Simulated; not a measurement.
Run report: C₃H₄Si, single-point calculation

- system: C₃H₄Si
- method: RKS PBE-D4/def2-TZVPP

The geometry comes from this level: PBE0-D4/def2-TZVP.

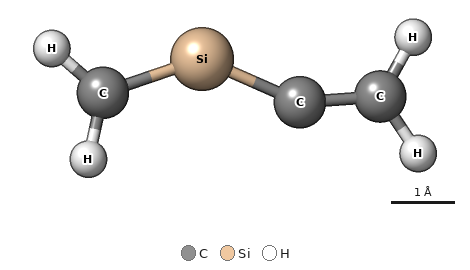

Figure 1. The structure as given in the input (ball-and-stick view, seen at a tilt).

## The input
```yaml
crystal:
  periodic: [false, false, false]
  atoms:
    - {symbol: C, position_ang: [-1.421507, 1.710859, -0.046656]}
    - {symbol: Si, position_ang: [-0.149039, 0.645377, -0.421517]}
    - {symbol: C, position_ang: [0.255590, -1.009430, -0.166066]}
    - {symbol: C, position_ang: [1.046393, -2.043831, -0.294966]}
    - {symbol: H, position_ang: [-2.288833, 1.382113, 0.512762]}
    - {symbol: H, position_ang: [-1.391529, 2.745578, -0.359473]}
    - {symbol: H, position_ang: [0.755651, -3.003173, 0.133409]}
    - {symbol: H, position_ang: [2.002007, -2.018810, -0.813627]}
basis:
  gaussian: {orbitals: def2-TZVPP}
hamiltonian: {xc: pbe, dispersion: d4}
```

Machine: 2 threads of Arm Neoverse V2, 95 GiB of memory available, shared host.

Command:
```bash
dft run in.yaml --threads 2 --pin off --events-out ev --progress --plain --max-ram 4352MiB
```

## What the program printed
```
Functional definition: PBE
  name "PBE"
  cite "Perdew, Burke & Ernzerhof, Phys. Rev. Lett. 77, 3865 (1996) doi:10.1103/PhysRevLett.77.3865"
  parent pbe
  parameter kappa = 0.804
  parameter beta = 0.06672455060314922
  exchange = pbe_x(kappa = kappa, mu = beta*pi^2/3)
  correlation = pbe_c(beta = beta)
1064 factors; their error is unknown
mean field evaluation 1: about -11017.8513 eV, gradient 9.7e1 eV
mean field evaluation 2: about -10954.9064 eV, gradient 1.6e2 eV
mean field evaluation 4: about -11034.3006 eV, gradient 4.8e1 eV
mean field evaluation 8: about -11042.7183 eV, gradient 5.9e-1 eV
mean field evaluation 16: about -11042.6870 eV, gradient 8.4e-4 eV
mean field -11042.68701891 eV, -405.8112629428 hartree, gradient 5.0e-5 eV, S^2 0.000000; 0 other end points of the search recorded, 0 dependent functions left out
reference -11042.68705828 eV, -405.8112643895 hartree; 18, 18 occupied and 173, 173 virtual orbitals, 1064 factors
Total energy: -11042.84204459 eV, -405.8169600317 hartree
```

## Summary

```csv
quantity,value
outcome,converged
total energy,−11042.8420 eV
mean-field energy,−11042.6871 eV
dispersion energy,−0.1550 eV
SCF solution under orbital rotations,stable
wall time,2.1 s (CPU time 3.9 s)
peak memory,0.18 GiB
```
